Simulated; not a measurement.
## Charge state −2 of N_i (9-fold void) in Be3N2 (P6_3/mmc)

Aim: the structure, spin and electronic states of N_i (9-fold void) in Be3N2 (P6_3/mmc) with charge −2. The model is a cell of 120 host atoms with 1 N put in.

Method: plane-wave PAW DFT, PBEsol; relaxation and single points of a defect supercell at fixed charge in a uniform background.

**1. The structure**

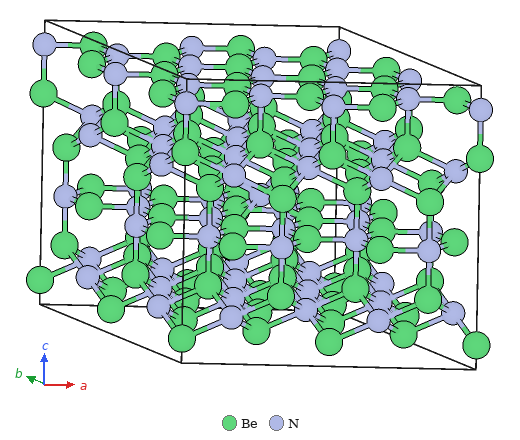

The starting structure, seen slightly off an axis (beryllium green, nitrogen light blue). Some periodic images of atoms are drawn too.

The cell holds 121 atoms: 72 Be and 49 N. Cell: a = 9.829 Å, b = 9.829 Å, c = 9.710 Å, α = 90.0°, β = 90.0°, γ = 120.0°. It derives from Be3N2 (space group P6_3/mmc). Nearest the centre at fractional (0.500, 0.833, 0.836): N121 at 0.00 Å, N118 at 1.84 Å, Be107 at 1.84 Å, Be48 at 1.84 Å, N60 at 1.84 Å, N89 at 1.84 Å, Be76 at 1.84 Å, Be97 at 1.84 Å. The cell carries charge −2.

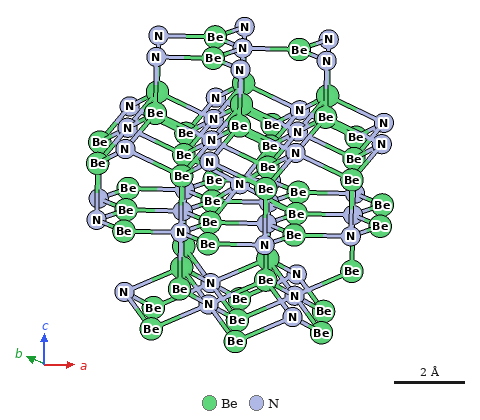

The atoms within 5 Å of the centre.

Screening for the image-charge correction: ε∞ = (4.54, 4.54, 5.47), ε0 = (11.71, 11.71, 32.82), from a response run on this crystal (DFPT, PBEsol) at that run's own cell.

The cell's shortest repeat is 9.7 Å.

The run is spin-polarised, with the moment locked to 1 μB.

**2. Geometry, PBEsol**

Each atom starts 0.05 Å or so off its site in a random direction: a symmetric start keeps its symmetry, and would miss off-centre moves and Jahn–Teller distortions. Forces are taken at one point at (¼, ¼, ¼). The cell holds 2 electrons more than the neutral one, with a uniform background that keeps it neutral on the whole. The electron count is odd, so at least one spin is unpaired; this run locks the moment at 1 μB.

qm2_M1.relax/input.yaml reads:

```yaml
crystal:
  lattice:
    - [8.51188336, 4.91433815, 0.0]
    - [-8.51188336, 4.91433815, 0.0]
    - [0.0, 0.0, 9.71005664]
  atoms:
    - { symbol: Be, position: [0.0, 0.33333333, 0.07824696] }
    - { symbol: Be, position: [0.16666667, 0.16666667, 0.07824696] }
    - { symbol: Be, position: [0.33333333, 0.0, 0.07824696] }
    - { symbol: Be, position: [0.0, 0.16666667, 0.57824696] }
    - { symbol: Be, position: [0.16666667, 0.0, 0.57824696] }
    - { symbol: Be, position: [0.33333333, 0.33333333, 0.57824696] }
    - { symbol: Be, position: [0.0, 0.16666667, 0.92175304] }
    - { symbol: Be, position: [0.16666667, 0.0, 0.92175304] }
    - { symbol: Be, position: [0.33333333, 0.33333333, 0.92175304] }
    - { symbol: Be, position: [0.0, 0.33333333, 0.42175304] }
    - { symbol: Be, position: [0.16666667, 0.16666667, 0.42175304] }
    - { symbol: Be, position: [0.33333333, 0.0, 0.42175304] }
    - { symbol: Be, position: [0.0, 0.0, 0.25] }
    - { symbol: Be, position: [0.16666667, 0.33333333, 0.25] }
    - { symbol: Be, position: [0.33333333, 0.16666667, 0.25] }
    - { symbol: Be, position: [0.0, 0.0, 0.75] }
    - { symbol: Be, position: [0.16666667, 0.33333333, 0.75] }
    - { symbol: Be, position: [0.33333333, 0.16666667, 0.75] }
    - { symbol: "N", position: [0.0, 0.0, 0.0] }
    - { symbol: "N", position: [0.16666667, 0.33333333, 0.0] }
    - { symbol: "N", position: [0.33333333, 0.16666667, 0.0] }
    - { symbol: "N", position: [0.0, 0.0, 0.5] }
    - { symbol: "N", position: [0.16666667, 0.33333333, 0.5] }
    - { symbol: "N", position: [0.33333333, 0.16666667, 0.5] }
    - { symbol: "N", position: [0.0, 0.33333333, 0.25] }
    - { symbol: "N", position: [0.16666667, 0.16666667, 0.25] }
    - { symbol: "N", position: [0.33333333, 0.0, 0.25] }
    - { symbol: "N", position: [0.0, 0.16666667, 0.75] }
    - { symbol: "N", position: [0.16666667, 0.0, 0.75] }
    - { symbol: "N", position: [0.33333333, 0.33333333, 0.75] }
    - { symbol: Be, position: [0.0, 0.83333333, 0.07824696] }
    - { symbol: Be, position: [0.16666667, 0.66666667, 0.07824696] }
    - { symbol: Be, position: [0.33333333, 0.5, 0.07824696] }
    - { symbol: Be, position: [0.0, 0.66666667, 0.57824696] }
    - { symbol: Be, position: [0.16666667, 0.5, 0.57824696] }
    - { symbol: Be, position: [0.33333333, 0.83333333, 0.57824696] }
    - { symbol: Be, position: [0.0, 0.66666667, 0.92175304] }
    - { symbol: Be, position: [0.16666667, 0.5, 0.92175304] }
    - { symbol: Be, position: [0.33333333, 0.83333333, 0.92175304] }
    - { symbol: Be, position: [0.0, 0.83333333, 0.42175304] }
    - { symbol: Be, position: [0.16666667, 0.66666667, 0.42175304] }
    - { symbol: Be, position: [0.33333333, 0.5, 0.42175304] }
    - { symbol: Be, position: [0.0, 0.5, 0.25] }
    - { symbol: Be, position: [0.16666667, 0.83333333, 0.25] }
    - { symbol: Be, position: [0.33333333, 0.66666667, 0.25] }
    - { symbol: Be, position: [0.0, 0.5, 0.75] }
    - { symbol: Be, position: [0.16666667, 0.83333333, 0.75] }
    - { symbol: Be, position: [0.33333333, 0.66666667, 0.75] }
    - { symbol: "N", position: [0.0, 0.5, 0.0] }
    - { symbol: "N", position: [0.16666667, 0.83333333, 0.0] }
    - { symbol: "N", position: [0.33333333, 0.66666667, 0.0] }
    - { symbol: "N", position: [0.0, 0.5, 0.5] }
    - { symbol: "N", position: [0.16666667, 0.83333333, 0.5] }
    - { symbol: "N", position: [0.33333333, 0.66666667, 0.5] }
    - { symbol: "N", position: [0.0, 0.83333333, 0.25] }
    - { symbol: "N", position: [0.16666667, 0.66666667, 0.25] }
    - { symbol: "N", position: [0.33333333, 0.5, 0.25] }
    - { symbol: "N", position: [0.0, 0.66666667, 0.75] }
    - { symbol: "N", position: [0.16666667, 0.5, 0.75] }
    - { symbol: "N", position: [0.33333333, 0.83333333, 0.75] }
    - { symbol: Be, position: [0.5, 0.33333333, 0.07824696] }
    - { symbol: Be, position: [0.66666667, 0.16666667, 0.07824696] }
    - { symbol: Be, position: [0.83333333, 0.0, 0.07824696] }
    - { symbol: Be, position: [0.5, 0.16666667, 0.57824696] }
    - { symbol: Be, position: [0.66666667, 0.0, 0.57824696] }
    - { symbol: Be, position: [0.83333333, 0.33333333, 0.57824696] }
    - { symbol: Be, position: [0.5, 0.16666667, 0.92175304] }
    - { symbol: Be, position: [0.66666667, 0.0, 0.92175304] }
    - { symbol: Be, position: [0.83333333, 0.33333333, 0.92175304] }
    - { symbol: Be, position: [0.5, 0.33333333, 0.42175304] }
    - { symbol: Be, position: [0.66666667, 0.16666667, 0.42175304] }
    - { symbol: Be, position: [0.83333333, 0.0, 0.42175304] }
    - { symbol: Be, position: [0.5, 0.0, 0.25] }
    - { symbol: Be, position: [0.66666667, 0.33333333, 0.25] }
    - { symbol: Be, position: [0.83333333, 0.16666667, 0.25] }
    - { symbol: Be, position: [0.5, 0.0, 0.75] }
    - { symbol: Be, position: [0.66666667, 0.33333333, 0.75] }
    - { symbol: Be, position: [0.83333333, 0.16666667, 0.75] }
    - { symbol: "N", position: [0.5, 0.0, 0.0] }
    - { symbol: "N", position: [0.66666667, 0.33333333, 0.0] }
    - { symbol: "N", position: [0.83333333, 0.16666667, 0.0] }
    - { symbol: "N", position: [0.5, 0.0, 0.5] }
    - { symbol: "N", position: [0.66666667, 0.33333333, 0.5] }
    - { symbol: "N", position: [0.83333333, 0.16666667, 0.5] }
    - { symbol: "N", position: [0.5, 0.33333333, 0.25] }
    - { symbol: "N", position: [0.66666667, 0.16666667, 0.25] }
    - { symbol: "N", position: [0.83333333, 0.0, 0.25] }
    - { symbol: "N", position: [0.5, 0.16666667, 0.75] }
    - { symbol: "N", position: [0.66666667, 0.0, 0.75] }
    - { symbol: "N", position: [0.83333333, 0.33333333, 0.75] }
    - { symbol: Be, position: [0.5, 0.83333333, 0.07824696] }
    - { symbol: Be, position: [0.66666667, 0.66666667, 0.07824696] }
    - { symbol: Be, position: [0.83333333, 0.5, 0.07824696] }
    - { symbol: Be, position: [0.5, 0.66666667, 0.57824696] }
    - { symbol: Be, position: [0.66666667, 0.5, 0.57824696] }
    - { symbol: Be, position: [0.83333333, 0.83333333, 0.57824696] }
    - { symbol: Be, position: [0.5, 0.66666667, 0.92175304] }
    - { symbol: Be, position: [0.66666667, 0.5, 0.92175304] }
    - { symbol: Be, position: [0.83333333, 0.83333333, 0.92175304] }
    - { symbol: Be, position: [0.5, 0.83333333, 0.42175304] }
    - { symbol: Be, position: [0.66666667, 0.66666667, 0.42175304] }
    - { symbol: Be, position: [0.83333333, 0.5, 0.42175304] }
    - { symbol: Be, position: [0.5, 0.5, 0.25] }
    - { symbol: Be, position: [0.66666667, 0.83333333, 0.25] }
    - { symbol: Be, position: [0.83333333, 0.66666667, 0.25] }
    - { symbol: Be, position: [0.5, 0.5, 0.75] }
    - { symbol: Be, position: [0.66666667, 0.83333333, 0.75] }
    - { symbol: Be, position: [0.83333333, 0.66666667, 0.75] }
    - { symbol: "N", position: [0.5, 0.5, 0.0] }
    - { symbol: "N", position: [0.66666667, 0.83333333, 0.0] }
    - { symbol: "N", position: [0.83333333, 0.66666667, 0.0] }
    - { symbol: "N", position: [0.5, 0.5, 0.5] }
    - { symbol: "N", position: [0.66666667, 0.83333333, 0.5] }
    - { symbol: "N", position: [0.83333333, 0.66666667, 0.5] }
    - { symbol: "N", position: [0.5, 0.83333333, 0.25] }
    - { symbol: "N", position: [0.66666667, 0.66666667, 0.25] }
    - { symbol: "N", position: [0.83333333, 0.5, 0.25] }
    - { symbol: "N", position: [0.5, 0.66666667, 0.75] }
    - { symbol: "N", position: [0.66666667, 0.5, 0.75] }
    - { symbol: "N", position: [0.83333333, 0.83333333, 0.75] }
    - { symbol: "N", position: [0.5, 0.833333, 0.835757] }
  host:
    repeats: [2, 2, 1]
    atoms:
      - { symbol: Be, position: [0.0, 0.66666667, 0.07824696] }
      - { symbol: Be, position: [0.33333333, 0.33333333, 0.07824696] }
      # ... 28 more atoms of the perfect host
total_charge: -2
basis:
  ecutwfc: 420
  xc_grid: 2
hamiltonian:
  xc: pbesol
kpoints:
  mp_grid: { grid: [1, 1, 1], shift: [0.25, 0.25, 0.25] }
magnetization:
  spin_polarized: true
  initial_magnetization: 1
  spin_locking: { lock_magnetization: hard }
scf:
  occupations: { method: fixed }
  max_iter: 100
output:
  forces: true
  charged_corrections:
    epsilon: [4.54, 4.54, 5.47]
    static_epsilon: [11.71, 11.71, 32.82]
    defect_position: [0.5, 0.833333, 0.835757]
relax:
  f_tol: 0.02
  max_steps: 80
  random_displacement: { amplitude: 0.05, seed: 1650 }
checkpoint:
  write: "../qm2_M1.relax.run"
  compress: false
  write_wavefunctions: true
  write_every: 100000
```

Command:

```
$ dft run input.yaml --threads 4 --pin off --max-ram 7536MiB --backend cpu --events-out ev --progress --plain --runs-dir out
```

Numbers of over 12 decimals in the logs are rounded to 6 here.

The program printed:

```text
[... repeated set-up lines and file paths are left out, and long positions are rounded to six places ...]
Engine: dft, x86_64-unknown-linux-gnu
Pseudopotentials: kind: paw
Pseudopotential: Be, paw, valence charge 2, recommended cutoff 420 eV (normal), Be.paw
Pseudopotential: N, paw, valence charge 5, recommended cutoff 420 eV (normal), N.paw
Functional definition: PBEsol
  exchange = pbesol_x
  correlation = pbesol_c
Crystal: 121 atoms, lattice volume = 812.349 Å³
Basis set: ecut = 420 eV, 15933 PW (Γ), exchange–correlation on 144×144×144 points (8 copies of the dense FFT grid, shifted against one another)
Bands: 317, of which v1, the nominal top of the filled ones, is band 196 counted from 1 (195 counted from 0)
Symmetry: 1 space group operations
k-points: 1
Non-local potential: Be, projectors of the file, l = 0: 2, l = 1: 2, l = 2: 1
Non-local potential: N, projectors of the file, l = 0: 2, l = 1: 2, l = 2: 1
PAW form: soft (Blöchl's): semilocal exchange-correlation on the pseudo side does not see the compensation charge
PAW frozen core: Be, regenerated for the run's functional, and the local potential with it (the file was generated under x = pbe(κ = 0.804, μ = 0.219515), c = pbe(β = 0.066725))
PAW frozen core: N, regenerated for the run's functional, and the local potential with it (the file was generated under x = pbe(κ = 0.804, μ = 0.219515), c = pbe(β = 0.066725))
PAW one-centre angular grid: Be, 110 points (default); XC on 64 Gauss nodes
PAW one-centre angular grid: N, 110 points (default); XC on 64 Gauss nodes
Initial density: superposition of atomic densities (chi_scale 0.1, normalization cell, long waves kept (reshape's long-wave potential 0.23 eV rms))
Starting moments: Σ|m| = 1 μB on 121 of 121 sites
Initial wavefunctions: pseudopotential atomic-orbital guess
Functional: x = pbesol(κ = 0.804, μ = 0.123457), c = pbesol(β = 0.046)
SCF iter   1: F=—  HF=-25185.071730 eV  |F-HF|=—  |Δ(HF+E_count)|=         —  Δρ=5.78e-2 (↑5.78e-2 ↓5.74e-2)  dr2=1.24e2  dr2_m=3.37e-1  M=1.000 μB ∫|m|=1.001 μB  β_m=0.30  ethr=3.10e-3  ⟨swp⟩=6.0  Hψ=2362  notcnv=0  defer=236
preconditioner: auto → Resta (q_TF=auto, 2.415 Å⁻¹)  ε∞=3.5  [insulator: Δε(μ)=0.251 eV  Ē_g=16.313 eV  n_scr=198 (ndim 8)  ℏωp=25.8 eV  f_vac=0.000  ε∞_Penn≈3.5]
spin=Collinear: Resta preconditioning applied to the charge; magnetization (m = ρ↑ − ρ↓) channel mixes plain (no charge-response kernel on spin).
SCF iter   2: F=—  HF=-25157.332104 eV  |F-HF|=—  |Δ(HF+E_count)|=    2.77e1  Δρ=3.09e-2 (↑2.96e-2 ↓3.09e-2)  dr2=3.36e1  dr2_m=2.03e-1  M=1.000 μB ∫|m|=1.015 μB  β_m=0.44  ethr=3.10e-3  ⟨swp⟩=2.5  Hψ=1058  notcnv=0  defer=230
SCF iter   3: F=—  HF=-25149.709078 eV  |F-HF|=—  |Δ(HF+E_count)|=    7.62e0  Δρ=1.78e-2 (↑1.78e-2 ↓1.68e-2)  dr2=1.06e1  dr2_m=1.01e-1  M=1.000 μB ∫|m|=1.047 μB  β_m=0.44  ethr=3.10e-3  ⟨swp⟩=3.5  Hψ=825  notcnv=0  defer=237
SCF iter   4: F=—  HF=-25148.474958 eV  |F-HF|=—  |Δ(HF+E_count)|=    1.23e0  Δρ=9.58e-3 (↑8.47e-3 ↓9.58e-3)  dr2=1.96e0  dr2_m=3.75e-2  M=1.000 μB ∫|m|=1.132 μB  β_m=0.56  ethr=2.71e-3  ⟨swp⟩=2.5  Hψ=959  notcnv=0  defer=232
SCF iter   5: F=—  HF=-25148.266268 eV  |F-HF|=—  |Δ(HF+E_count)|=   2.09e-1  Δρ=2.43e-3 (↑2.13e-3 ↓2.43e-3)  dr2=1.20e-1  dr2_m=6.36e-3  M=1.000 μB ∫|m|=1.200 μB  β_m=0.58  ethr=5.02e-4  ⟨swp⟩=2.0  Hψ=657  notcnv=0  defer=239
SCF iter   6: F=—  HF=-25148.265198 eV  |F-HF|=—  |Δ(HF+E_count)|=   1.07e-3  Δρ=1.07e-3 (↑5.82e-4 ↓1.07e-3)  dr2=1.02e-2  dr2_m=2.34e-3  M=1.000 μB ∫|m|=1.247 μB  β_m=0.79  ethr=3.07e-5  ⟨swp⟩=3.0  Hψ=804  notcnv=0  defer=239
SCF iter   7: F=—  HF=-25148.269186 eV  |F-HF|=—  |Δ(HF+E_count)|=   3.99e-3  Δρ=4.25e-4 (↑2.59e-4 ↓4.25e-4)  dr2=2.59e-3  dr2_m=3.94e-4  M=1.000 μB ∫|m|=1.277 μB  β_m=0.76  ethr=2.61e-6  ⟨swp⟩=2.5  Hψ=800  notcnv=0  defer=239
[...]
Magnetization: 1.0000 μB (196.0000 up, 195.0000 down)
Absolute magnetization: 1.0717 μB (∫|ρ↑−ρ↓|, with the PAW one-centre terms)
Spin contamination: 0.0021 ħ² per cell (⟨S²⟩ above its minimum at these occupations)
Per-site moments (μB) at R_I (Å): [(3.771236647995544e-5, 0.689091), (-4.0757900621486124e-5, 0.695934), (0.000838693, 0.661662), [... 118 left out ...]
Free energy (F): -25160.007445 eV
Harris-Foulkes:  -25160.007445 eV  (|F-HF|=2.22e-9)
Internal energy: -25160.007445 eV  (E = F + TS)
E sigma→0 (E₀):  -25160.007445 eV
Fermi energy:    9.940098 (↑ 9.940098, ↓ 8.228299) eV
--- Per-component energies (eV) ---
  E_band       = 727.493649
  E_kinetic    = 8173.257593
  E_local      = -9967.190740  (includes V_loc(G=0)·N_el)
  E_nonlocal   = 2578.888017
  E_hartree    = 3179.583401
  E_xc         = -4425.854597
  E_vxc        = -5349.391874  (∫ρ·V_xc dr)
  E_paw        = -10149.166253  (= ΣΔE_a)
  E_vpaw       = -1067.241123  (= ΣTr[D̂ρ^β])
  E_aug_tail   = 0.004748  (compensation charges beyond the density's cutoff)
  E_ewald      = -14551.592711
  E_core_change = 2.063098  (= ΣΔE_core)
  E_smearing   = -0.000000  (= −TS)
  E_closure    = 0.000000  (closes the sum)
  E_deformation_potential = -37.642378  (in the stress; not in F)
  Σ components = -25160.007445   (vs F -25160.007445, Δ=0.00e0)
--- Forces (eV/Å), atoms counted from 1 ---
  atom   1  Be     0.00071364    -0.00013011     0.00175571
  atom   2  Be    -0.00005089     0.00209511     0.00070826
  [... 36 atoms left out ...]
  atom  39  Be     0.00147335     0.00501731     0.00158382
  [... 8 atoms left out ...]
  atom  48  Be    -0.00074611    -0.00095687    -0.00259223
  [... 11 atoms left out ...]
  atom  60  N     -0.00144772     0.00010085     0.00053090
  [... 7 atoms left out ...]
  atom  68  Be    -0.00363057    -0.00386042     0.00105611
  [... 7 atoms left out ...]
  atom  76  Be     0.00218330     0.00033748    -0.00646418
  [... 12 atoms left out ...]
  atom  89  N     -0.00099212     0.00112142     0.00153634
  [... 7 atoms left out ...]
  atom  97  Be    -0.00429617     0.00198025    -0.00989845
  [... 9 atoms left out ...]
  atom 107  Be    -0.00073715     0.00132112    -0.00219896
  [... 10 atoms left out ...]
  atom 118  N      0.00194649    -0.00067657    -0.00274787
  [... 2 atoms left out ...]
  atom 121  N      0.00910945    -0.00550980     0.00554545
  max |Σ_I F_I| component: 5.23e-6 eV/Å
--- Charged-cell corrections in eV (Makov–Payne, q = -2.000 e, ε = [11.710, 11.710, 32.820]) ---
  F (periodic)     = -25160.007445  (uncorrected; the corrections below are reported, never added to it)
  E_corr1          = +0.497151  (monopole, q²α_M/2ε̄L, of the cell on which ε is isotropic)
  F Makov-Payne    = -25159.510294  (F + E_corr1; no measured alignment; for a localised charge, not one spread in a band: unchecked)
  no potential alignment in this run, which stands beside a crystal: run the host's input off dft write-host-input, and read the two finished runs by dft place-levels (neither reads a slab, a wire or a sheet, whose cell leaves a vacuum)
--- Band table (eV) ---
  k-point 0 ↑: bands = ["-8.3815", "-8.1311", "-7.9188", "-7.8563", [... 309 left out ...] "19.6788", "19.7364", "19.7518", "19.7813"]
  k-point 0 ↓: bands = ["-8.2398", "-8.0353", "-7.9121", "-7.8523", [... 309 left out ...] "19.6859", "19.7441", "19.7569", "19.7877"]
--- Relaxed structure (14 steps of the walk, 14 accepted, 0 SCFs on fresh bases) ---
  F+E_penalty+E_count = -25160.00744503 eV   max|allowed force component| = 9.898e-3 eV/Å
  atoms:
    - { symbol: Be, position: [-0.003004, 0.329333, 0.075359] }
    - { symbol: Be, position: [0.164648, 0.162064, 0.075718] }
    [... 36 atoms left out ...]
    - { symbol: Be, position: [0.314745, 0.806011, 0.902711] }
    [... 8 atoms left out ...]
    - { symbol: Be, position: [0.329125, 0.660611, 0.722526] }
    [... 11 atoms left out ...]
    - { symbol: N, position: [0.318751, 0.820355, 0.731820] }
    [... 7 atoms left out ...]
    - { symbol: Be, position: [0.684881, -0.009535, 0.903296] }
    [... 7 atoms left out ...]
    - { symbol: Be, position: [0.499963, -0.016922, 0.765908] }
    [... 12 atoms left out ...]
    - { symbol: N, position: [0.680914, 0.001349, 0.731921] }
    [... 7 atoms left out ...]
    - { symbol: Be, position: [0.500088, 0.732522, 0.913742] }
    [... 9 atoms left out ...]
    - { symbol: Be, position: [0.670575, 0.831315, 0.722624] }
    [... 10 atoms left out ...]
    - { symbol: N, position: [0.499808, 0.669703, 0.748754] }
    [... 2 atoms left out ...]
    - { symbol: N, position: [0.499860, 0.909534, 0.917019] }
[key lines of the parts left out:]
SCF converged after 6 iterations
```

The job ended after 3.4 min (4 threads of Intel Xeon Platinum 8488C (Sapphire Rapids), shared host; peak memory 3 GiB; 13 min of CPU time).

(Part 1 of 2 ends here.)

[Logs are printed without paths, hosts, clocks, repeated set-up lines and the standing remarks that a program may print on its own settings, such as how far it seeks lower states.]

[Hosts, paths, dates, database ids (printed as entryN), source tags and the programs' standing remarks are cut or masked in the printed files.]

[A defect's name tells the site on which it was built; relaxed atoms can leave that site.]

[For some hosts the program warned that the k-mesh of the response run may be too coarse for force constants and the static dielectric constant; such warnings are not shown here.]
